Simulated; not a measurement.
## Deformation potentials of CsHS (I4/m) by GW

Does the cheap functional get the change of gap under strain right for CsHS (I4/m)?

Program: an electronic-structure code. Level of theory: a semilocal functional, HSE06 and G0W0, plane waves, PAW. Results are calculated unless marked as measured.

## (1) The starting structure

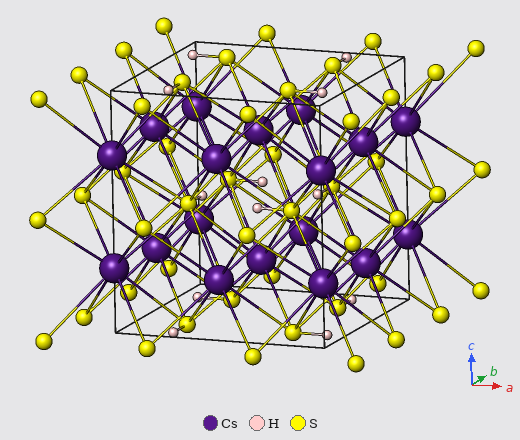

The cell as given, slightly off an axis (caesium purple, hydrogen pink, sulfur yellow). This picture shows the conventional cell, with its axes. Some periodic images of atoms are drawn too.

The start is the Materials Project's (PBE, PBE+U or r2SCAN) relaxed structure. Spin-orbit coupling is left out unless a step names it.

## (2) Unstrained: relaxing the ions

Gaps follow bond lengths, so the structure is brought to rest first.

This step: DFT, PBE, plane waves, PAW; PAW set soft_1.

input.yaml reads:

```yaml
crystal:
  lattice:
    - [-4.154961405, 4.154961405, 4.58144418]
    - [4.154961405, -4.154961405, 4.58144418]
    - [4.154961405, 4.154961405, -4.58144418]
  atoms:
    - { symbol: Cs, position: [0.25, 0.75, 0.5] }
    - { symbol: Cs, position: [0.26720894, 0.26720894, 0.0] }
    - { symbol: Cs, position: [0.73279106, 0.73279106, 0.0] }
    - { symbol: Cs, position: [0.75, 0.25, 0.5] }
    - { symbol: H, position: [0.08607895, 0.24183836, 0.3279173] }
    - { symbol: H, position: [0.24183836, 0.91392105, 0.15575941] }
    - { symbol: H, position: [0.75816164, 0.08607895, 0.84424059] }
    - { symbol: H, position: [0.91392105, 0.75816164, 0.6720827] }
    - { symbol: S, position: [0.24180129, 0.7513229, 0.99312419] }
    - { symbol: S, position: [0.2486771, 0.24180129, 0.49047839] }
    - { symbol: S, position: [0.7513229, 0.75819871, 0.50952161] }
    - { symbol: S, position: [0.75819871, 0.2486771, 0.00687581] }
kpoints:
  mp_grid: { grid: [4, 4, 4] }
hamiltonian:
  xc: pbe
  pseudopotentials: { kind: paw, paw: { folder: soft_1 } }
scf:
  occupations: { method: fermi_dirac, width: 0.02 }
relax:
  f_tol: 0.01
output:
  write_density: true
  write_potential: true
  elf: true
  volumetric_format: npy
```

On the command line:

```console
$ dft run input.yaml --threads 2 --pin off --max-ram 92160MiB --backend cuda --events-out ev --progress --plain --runs-dir out --devices 1 --max-vram 13GiB
```

Numbers of over 12 decimals in the logs are rounded to 6 here.

Log:

```text
GPUs: using 1 of 1 available (devices: 1).
Engine: dft, x86_64-unknown-linux-gnu
Pseudopotentials: kind: paw
Pseudopotential: Cs, paw, valence charge 9, recommended cutoff 420 eV (normal), soft_1/Cs.paw
Pseudopotential: H, paw, valence charge 1, recommended cutoff 420 eV (normal), soft_1/H.paw
Pseudopotential: S, paw, valence charge 6, recommended cutoff 420 eV (normal), soft_1/S.paw
Functional definition: PBE
  parameter kappa = 0.804
  parameter beta = 0.066725
  exchange = pbe_x(kappa = kappa, mu = beta*pi^2/3)
  correlation = pbe_c(beta = beta)
device memory: the entry about to start is reckoned to put 3.1 GiB on a device that reports 39.4 GiB free (of which the cap on the GPU budget leaves the run 13.0 GiB)
GPU FFT provider: cuFFT
GPU libraries: cuBLAS 13.8.2, cuFFT 12.4.0, cuSOLVER 12.3.4
Crystal: 12 atoms, lattice volume = 316.371 Å³
Basis set: ecut = 420 eV, 6211 PW (Γ), exchange–correlation on 100×100×100 points (8 copies of the dense FFT grid, shifted against one another)
Bands: 44, of which v1, the nominal top of the filled ones, is band 32 counted from 1 (31 counted from 0)
Symmetry: 8 space group operations
Space group: I4/m (ITA 87), of the structure as read, at distance tolerance 6.8e-5 Å
k-points: 14 of 64
Non-local potential: Cs, projectors of the file, l = 0: 3, l = 1: 2, l = 2: 2, l = 3: 2
Non-local potential: H, projectors of the file, l = 0: 2, l = 1: 1
Non-local potential: S, projectors of the file, l = 0: 2, l = 1: 2, l = 2: 1
PAW form: soft (Blöchl's): semilocal exchange-correlation on the pseudo side does not see the compensation charge
PAW one-centre angular grid: Cs, 194 points (default); XC on 64 Gauss nodes
PAW one-centre angular grid: H, 110 points (default); XC on 64 Gauss nodes
PAW one-centre angular grid: S, 110 points (default); XC on 64 Gauss nodes
Initial density: superposition of atomic densities (chi_scale 0.1, normalization cell, long waves kept (reshape's long-wave potential 0.00 eV rms))
Initial wavefunctions: pseudopotential atomic-orbital guess
GPU buffer pool allocated for 125000 grid points (all kernels)
GPU transforms: local potential and band sums: pruned to the plane-wave sphere, on 50×50×50
Functional: x = pbe(κ = 0.804, μ = 0.219515), c = pbe(β = 0.066725)
SCF iter   1: F=—  HF=-26365.153870 eV  |F-HF|=—  |Δ(HF+E_count)|=         —  Δρ=2.94e-2  dr2=1.93e0  ethr=3.10e-3  ⟨swp⟩=13.4  Hψ=3913  notcnv=0  defer=1
preconditioner: auto → Resta (q_TF=auto, 2.090 Å⁻¹)  ε∞=3.1  [insulator: Δε(μ)=3.289 eV  Ē_g=10.854 eV  σ=0.020 eV  W_gap=1.00  n_scr=50 (ndim 8)  ℏωp=15.6 eV  f_vac=0.001  D(μ)=0.00/eV (n_scr^D=0)  ε∞_Penn≈3.1]
SCF iter   2: F=—  HF=-26364.840197 eV  |F-HF|=—  |Δ(HF+E_count)|=   3.14e-1  Δρ=1.48e-2  dr2=5.37e-1  ethr=3.01e-3  ⟨swp⟩=1.4  Hψ=744  notcnv=0  defer=19
[...]
device memory: the entry about to start is reckoned to put 3.6 GiB (of the 3.7 GiB reckoned in all, the device holds 0.1 GiB already) on a device that reports 40.2 GiB free (of which the cap on the GPU budget leaves the run 12.9 GiB)
NSCF: frozen V_eff on 14 k-points
[...]
SCF converged after 5 iterations
Free energy (F): -26364.803017 eV
Harris-Foulkes:  -26364.803017 eV  (|F-HF|=3.84e-9)
Internal energy: -26364.803017 eV  (E = F + TS)
E sigma→0 (E₀):  -26364.803017 eV
Fermi energy:    5.343706 eV
--- Per-component energies (eV) ---
  E_band       = -242.283178
  E_kinetic    = 1053.339766
  E_local      = -1470.508685  (includes V_loc(G=0)·N_el)
  E_nonlocal   = 231.350127
  E_hartree    = 472.382914
  E_xc         = -1112.564239
  E_vxc        = -931.118195  (∫ρ·V_xc dr)
  E_paw        = -22677.865461  (= ΣΔE_a)
  E_vpaw       = -70.106476  (= ΣTr[D̂ρ^β])
  E_aug_tail   = -0.003780  (compensation charges beyond the density's cutoff)
  E_ewald      = -2860.933660
  E_smearing   = -0.000000  (= −TS)
  E_closure    = -0.000000  (closes the sum)
  Σ components = -26364.803017   (vs F -26364.803017, Δ=0.00e0)
--- Forces (eV/Å), atoms counted from 1 ---
  atom   1  Cs     0.00000000     0.00000000     0.00000000
  atom   2  Cs     0.00000000     0.00000000    -0.00028770
  atom   3  Cs     0.00000000     0.00000000     0.00028770
  atom   4  Cs     0.00000000     0.00000000     0.00000000
  atom   5  H     -0.00034666     0.00419914    -0.00000000
  atom   6  H     -0.00419914    -0.00034666     0.00000000
  atom   7  H      0.00419914     0.00034666     0.00000000
  atom   8  H      0.00034666    -0.00419914    -0.00000000
  atom   9  S      0.00215772    -0.00008281     0.00000000
  atom  10  S     -0.00008281    -0.00215772     0.00000000
  atom  11  S      0.00008281     0.00215772     0.00000000
  atom  12  S     -0.00215772     0.00008281     0.00000000
  max |Σ_I F_I| component: 3.79e-19 eV/Å
--- Band table (eV; the first three rows and the last of 14) ---
  k-point 0: bands = [... 28 lower, 3.4302, 3.4308, 3.5154, 3.6053, 7.0815, 7.1615, 7.4111, 7.7081, ... 8 higher]
  k-point 1: bands = [... 28 lower, 3.2444, 3.2594, 3.4564, 3.5109, 7.6289, 7.6881, 7.9440, 8.1598, ... 8 higher]
  k-point 2: bands = [... 28 lower, 3.0792, 3.1169, 3.4084, 3.4104, 8.4233, 8.4929, 8.8051, 8.8533, ... 8 higher]
  k-point 13: bands = [... 28 lower, 3.0960, 3.0961, 3.2492, 3.2492, 8.1700, 8.4669, 8.5665, 8.6948, ... 8 higher]
--- Relaxed structure (4 steps of the walk, 4 accepted, 0 SCFs on fresh bases) ---
  F+E_penalty+E_count = -26364.80301706 eV   max|allowed force component| = 4.199e-3 eV/Å
  atoms:
    - { symbol: Cs, position: [0.250000, 0.750000, 0.500000] }
    - { symbol: Cs, position: [0.270275, 0.270275, 0] }
    - { symbol: Cs, position: [0.729725, 0.729725, 0] }
    - { symbol: Cs, position: [0.750000, 0.250000, 0.500000] }
    - { symbol: H, position: [0.084537, 0.238624, 0.323161] }
    - { symbol: H, position: [0.238624, 0.915463, 0.154087] }
    - { symbol: H, position: [0.761376, 0.084537, 0.845913] }
    - { symbol: H, position: [0.915463, 0.761376, 0.676839] }
    - { symbol: S, position: [0.237494, 0.751098, 0.988592] }
    - { symbol: S, position: [0.248902, 0.237494, 0.486396] }
    - { symbol: S, position: [0.751098, 0.762506, 0.513604] }
    - { symbol: S, position: [0.762506, 0.248902, 0.011408] }
```

Elapsed: 15 s, on 1 × NVIDIA H100 80GB HBM3 (shared by 6 runs) with 2 threads of AMD EPYC 7R13 (Zen 3), shared host; peak memory 1 GiB; 16 s of CPU time.

Step by step:

| step | energy less that of the first step (eV) | largest force component (eV/Å) |
| --- | --- | --- |
| 1 | 0.0000 | 0.3111 |
| 2 | -0.0087 | 0.1649 |
| 3 | -0.0111 | 0.0263 |
| 4 | -0.0113 | 0.0042 |

Forces are held to the 8 operations that the run works with; a distortion that breaks them can't arise in this run.

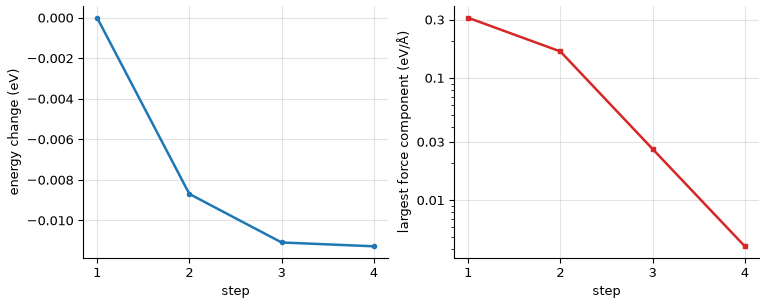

Energy and largest force along the relaxation.

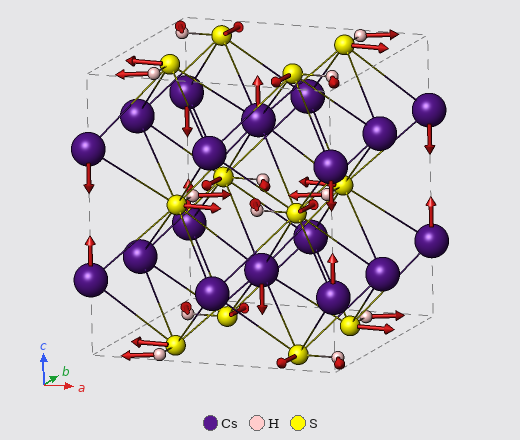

Displacements in the relaxation, exaggerated; the longest in the cell stands for 0.04 Å. Some periodic images of atoms are drawn too.

The atoms that moved most (Å):

| atom | dx | dy | dz | length |
| --- | --- | --- | --- | --- |
| S11 | 0.036 | -0.002 | 0.000 | 0.036 |
| S9 | -0.002 | -0.036 | 0.000 | 0.036 |
| S10 | -0.036 | 0.002 | 0.000 | 0.036 |
| S12 | 0.002 | 0.036 | 0.000 | 0.036 |
| H7 | -0.013 | 0.027 | 0.000 | 0.030 |
| H6 | 0.013 | -0.027 | 0.000 | 0.030 |
| H5 | -0.027 | -0.013 | 0.000 | 0.030 |
| H8 | 0.027 | 0.013 | 0.000 | 0.030 |

## (3) Unstrained: PBE

input.yaml reads:

```yaml
crystal:
  lattice:
    - [-4.154961405, 4.154961405, 4.58144418]
    - [4.154961405, -4.154961405, 4.58144418]
    - [4.154961405, 4.154961405, -4.58144418]
  atoms:
    - { symbol: Cs, position: [0.25, 0.75, 0.5] }
    - { symbol: Cs, position: [0.2702754594, 0.2702754594, 0.0] }
    - { symbol: Cs, position: [0.7297245406, 0.7297245406, 0.0] }
    - { symbol: Cs, position: [0.75, 0.25, 0.5] }
    - { symbol: H, position: [0.08453739, 0.2386240677, 0.3231614578] }
    - { symbol: H, position: [0.2386240677, 0.91546261, 0.1540866777] }
    - { symbol: H, position: [0.7613759323, 0.08453739, 0.8459133223] }
    - { symbol: H, position: [0.91546261, 0.7613759323, 0.6768385422] }
    - { symbol: S, position: [0.23749377, 0.7510978029, 0.9885915729] }
    - { symbol: S, position: [0.2489021971, 0.23749377, 0.4863959671] }
    - { symbol: S, position: [0.7510978029, 0.76250623, 0.5136040329] }
    - { symbol: S, position: [0.76250623, 0.2489021971, 0.0114084271] }
kpoints:
  mp_grid: { grid: [4, 4, 4] }
  band_path:
    path:
      - [0.0, 0.0, 0.0]
      - [0.0, 0.0, 0.5]
      - [0.25, 0.25, 0.25]
      - [0.0, 0.5, 0.0]
      - [0.5, 0.5, -0.5]
      - [0.45562182, 0.54437818, -0.45562182]
      - [-0.45562182, 0.45562182, 0.45562182]
      - [-0.41124364, 0.41124364, 0.5]
    npoints: 1
hamiltonian:
  xc: pbe
  pseudopotentials: { kind: paw, paw: { folder: soft_1 } }
scf:
  occupations: { method: fermi_dirac, width: 0.02 }
  n_extra_bands: 8
output:
  eigenvalues: true
  forces: true
  stress: true
  write_density: true
  write_potential: true
  elf: true
  volumetric_format: npy
```

Log:

```text
[...]
GPUs: using 1 of 1 available (devices: 1).
[...]
GPU FFT provider: cuFFT
GPU libraries: cuBLAS 13.8.2, cuFFT 12.4.0, cuSOLVER 12.3.4
Crystal: 12 atoms, lattice volume = 316.371 Å³
Basis set: ecut = 420 eV, 6211 PW (Γ), exchange–correlation on 100×100×100 points (8 copies of the dense FFT grid, shifted against one another)
Bands: 40, of which v1, the nominal top of the filled ones, is band 32 counted from 1 (31 counted from 0)
Symmetry: 8 space group operations
[...]
k-points: 14 of 64
[...]
GPU buffer pool allocated for 125000 grid points (all kernels)
[...]
SCF iter   1: F=—  HF=-26365.157584 eV  |F-HF|=—  |Δ(HF+E_count)|=         —  Δρ=2.88e-2  dr2=1.90e0  ethr=3.10e-3  ⟨swp⟩=14.5  Hψ=3488  notcnv=0
[...]
SCF iter   8: F=-26364.803017 eV  HF=-26364.803017 eV  |F-HF|=1.38e-8  |Δ(HF+E_count)|=   5.92e-7  Δρ=1.82e-6  dr2=1.92e-8  ethr=1.56e-10  ⟨swp⟩=21.3  Hψ=5301  notcnv=0
SCF 1 converged in 8 iterations: F = -26364.803017 eV  dr2 = 1.92e-8
[...]
NSCF: frozen V_eff on 8 k-points
SCF converged after 8 iterations
Free energy (F): -26364.803017 eV
[...]
Internal energy: -26364.803017 eV  (E = F + TS)
E sigma→0 (E₀):  -26364.803017 eV
Fermi energy:    5.343776 eV
[...]
--- Forces (eV/Å), atoms counted from 1 ---
  atom   1  Cs     0.00000000     0.00000000     0.00000000
  atom   2  Cs    -0.00000000     0.00000000    -0.00022430
  atom   3  Cs    -0.00000000     0.00000000     0.00022430
  atom   4  Cs     0.00000000     0.00000000     0.00000000
  atom   5  H     -0.00036514     0.00413262    -0.00000000
  atom   6  H     -0.00413262    -0.00036514     0.00000000
  atom   7  H      0.00413262     0.00036514     0.00000000
  atom   8  H      0.00036514    -0.00413262    -0.00000000
  atom   9  S      0.00208055    -0.00007292     0.00000000
  atom  10  S     -0.00007292    -0.00208055     0.00000000
  atom  11  S      0.00007292     0.00208055     0.00000000
  atom  12  S     -0.00208055     0.00007292     0.00000000
  max |Σ_I F_I| component: 1.30e-18 eV/Å
--- Stress (GPa, compression-positive) ---
        0.446224      -0.000000       0.000000
        0.000000       0.446224       0.000000
        0.000000       0.000000       0.613777
  P = ⅓ Tr σ = 0.5021 GPa (5.021 kbar)
--- Band table (eV; the first three rows and the last of 14) ---
  k-point 0: bands = [... 28 lower, 3.4303, 3.4309, 3.5154, 3.6054, 7.0815, 7.1616, 7.4111, 7.7081, ... 4 higher]
  k-point 1: bands = [... 28 lower, 3.2445, 3.2594, 3.4565, 3.5109, 7.6290, 7.6881, 7.9441, 8.1598, ... 4 higher]
  k-point 2: bands = [... 28 lower, 3.0793, 3.1170, 3.4085, 3.4104, 8.4233, 8.4930, 8.8052, 8.8534, ... 4 higher]
  k-point 13: bands = [... 28 lower, 3.0961, 3.0962, 3.2493, 3.2493, 8.1700, 8.4670, 8.5665, 8.6948, ... 4 higher]
```

Wall time 14 s (1 × NVIDIA H100 80GB HBM3 (shared by 6 runs) with 2 threads); peak memory 1 GiB.

Numbers from this step:

| Item | Value |
| --- | --- |
| pressure | 0.5021 GPa |
| gap | 3.476 eV |
| valence top at | Γ |
| conduction bottom at | Γ |
| least direct gap | 3.476 eV |

The gap is direct, at Γ.

## (4) Unstrained: G0W0

G0W0 replaces the xc potential by the self-energy, built once from these orbitals. Only a window of levels is corrected, while the sums run over the empty bands that the input names. This step takes PAW set soft_1 files.

This step: G0W0 on PBE, plane waves, PAW; PAW set soft_1.

input.yaml, the sections that differ from step 3:

```yaml
kpoints:
  mp_grid: { grid: [2, 2, 2] }
scf:
  occupations: { method: fixed }
gw:
  n_empty_bands: 1064
  ecut_chi: 130.0
  qp_bands: [v4, c4]
  qp_kpoints: band_edges
  screening: { model: contour_deformation }
# crystal, hamiltonian: as in step 3
# output: removed
```

Log:

```text
GPUs: using 1 of 1 available (devices: 1).
[...]
GPU FFT provider: cuFFT
GPU libraries: cuBLAS 13.8.2, cuFFT 12.4.0, cuSOLVER 12.3.4
Crystal: 12 atoms, lattice volume = 316.371 Å³
Basis set: ecut = 420 eV, 6211 PW (Γ)
Bands: 44, of which v1, the nominal top of the filled ones, is band 32 counted from 1 (31 counted from 0)
Symmetry: 8 space group operations
[...]
k-points: 4 of 8
[...]
GPU buffer pool allocated for 125000 grid points (all kernels)
[...]
SCF iter   1: F=—  HF=-26365.075267 eV  |F-HF|=—  |Δ(HF+E_count)|=         —  Δρ=2.89e-2  dr2=1.90e0  ethr=3.10e-3  ⟨swp⟩=6.2  Hψ=731  notcnv=0  defer=37
[...]
SCF iter   8: F=-26364.724887 eV  HF=-26364.724887 eV  |F-HF|=1.06e-8  |Δ(HF+E_count)|=   4.99e-7  Δρ=1.46e-6  dr2=1.15e-8  ethr=1.56e-10  ⟨swp⟩=18.2  Hψ=1211  notcnv=0
SCF 1 converged in 8 iterations: F = -26364.724887 eV  dr2 = 1.15e-8
[...]
G₀W₀ screening: q 1/4
[... further progress lines ...]
[...]
SCF converged after 8 iterations
Free energy (F): -26364.724887 eV
[...]
Internal energy: -26364.724887 eV  (E = F + TS)
E sigma→0 (E₀):  -26364.724887 eV
Fermi energy:    3.620890 eV
[...]
--- Band table (eV) ---
  k-point 0: bands = [... 28 lower, 3.4454, 3.4461, 3.5302, 3.6209, 7.0853, 7.1679, 7.4124, 7.7146, ... 8 higher]
  k-point 1: bands = [... 28 lower, 3.0933, 3.1311, 3.4232, 3.4251, 8.4272, 8.4973, 8.8090, 8.8566, ... 8 higher]
  k-point 2: bands = [... 28 lower, 3.2672, 3.2943, 3.3183, 3.3464, 7.9689, 7.9868, 8.3850, 8.4412, ... 8 higher]
  k-point 3: bands = [... 28 lower, 3.1104, 3.1106, 3.2636, 3.2636, 8.1775, 8.4658, 8.5670, 8.6938, ... 8 higher]
--- G₀W₀: contour deformation, 6 samples at zero and on the imaginary axis and 1 off it, 8 q-points, 1064 empty bands' worth ---
  eigenvalues of the whole cell's RPA ε∞ on this k-mesh (on a slab, of 1 + 4πα/V) = 3.2754, 3.4181, 3.4181; static W/v taken at q = 0 is 0.296741
  bands read: the sum over 1096 bands ends inside a degenerate multiplet in 1 slot, whose members it reads at an even weight; the widest, k=3: bands 1096 to 1097 (counted from 1) at 1/2 each
  gw.qp_kpoints: band_edges: 4 of 4 stored k-points solved, in 1 pass; an edge of the gap read off the rows below is read off those points alone
    ik  band        ε_KS         Σx   Σc(E_QP)       V_xc       Z   E_QP_lin       E_QP  E_QP is
     0    29      3.4454   -17.5893     2.1338   -14.1615  0.7621     2.1208     2.1514  root
     0    30      3.4461   -17.5872     2.1241   -14.1723  0.7622     2.1249     2.1552  root
     0    31      3.5302   -17.7443     2.1624   -14.2632  0.7632     2.1799     2.2115  root
     0    32      3.6209   -17.6295     2.1668   -14.1460  0.7618     2.2730     2.3042  root
     0    33      7.0853    -4.8879    -3.4449    -8.9742  0.8200     7.7316     7.7267  root
     0    34      7.1679    -5.4736    -3.6007    -9.6203  0.8212     7.7174     7.7139  root
     0    35      7.4124    -4.2980    -3.4272    -8.2207  0.8290     7.9109     7.9080  root
     0    36      7.7146    -5.5668    -3.6121    -9.8716  0.8141     8.4133     8.4073  root
[...]
3    33      8.1775    -5.0673    -3.6262    -9.4347  0.8078     8.9261     8.9188  root
     3    34      8.4658    -4.3974    -3.7600    -8.8206  0.8225     9.1353     9.1291  root
     3    35      8.5670    -4.4751    -3.7524    -8.8641  0.8208     9.2093     9.2036  root
     3    36      8.6938    -4.2862    -3.7698    -8.6957  0.8215     9.3395     9.3336  root
```

Run time: 20 s. Hardware: 1 × NVIDIA H100 80GB HBM3 (shared by 6 runs) with 2 threads; peak memory 2.4 GiB.

This step gave:

| Property | Result |
| --- | --- |
| bands summed | 1096 |
| RPA ε∞ on this mesh (eigenvalues) | 3.275, 3.418, 3.418 |
| plane waves in the screening matrix | 1041 |
| q-points in the mesh | 8 |
| G0W0 gap on the mesh | 5.410 eV |
| k of the valence top | 0, 0, 0 |
| k of the conduction bottom | 0, 0, 0 |
| starting gap on the mesh | 3.464 eV |
| Z at the valence top | 0.7618 |
| Z at the conduction bottom | 0.8212 |
| least direct G0W0 gap on the computed points | 5.410 eV |

The gap on the mesh goes from 3.46 eV to 5.41 eV, a correction of +1.95 eV, though a band edge has moved to another state.

[end of part 1 of 5]

[Paths, hosts, dates, memory and timing lines, banners, echoed tables and standing remarks are left out of the program output.]

[Logs are printed without paths, hosts, clocks, repeated set-up lines and the standing remarks that a program may print on its own settings, such as how far it seeks lower states.]

[Runs of the session that timed out or met a known fault of the program may be left out.]

[Cells called generated may have been cut or substituted from an entry of the Crystallography Open Database or the Materials Project.]

[Hosts, paths, dates, database ids (printed as entryN), source tags and the programs' standing remarks are cut or masked in the printed files.]
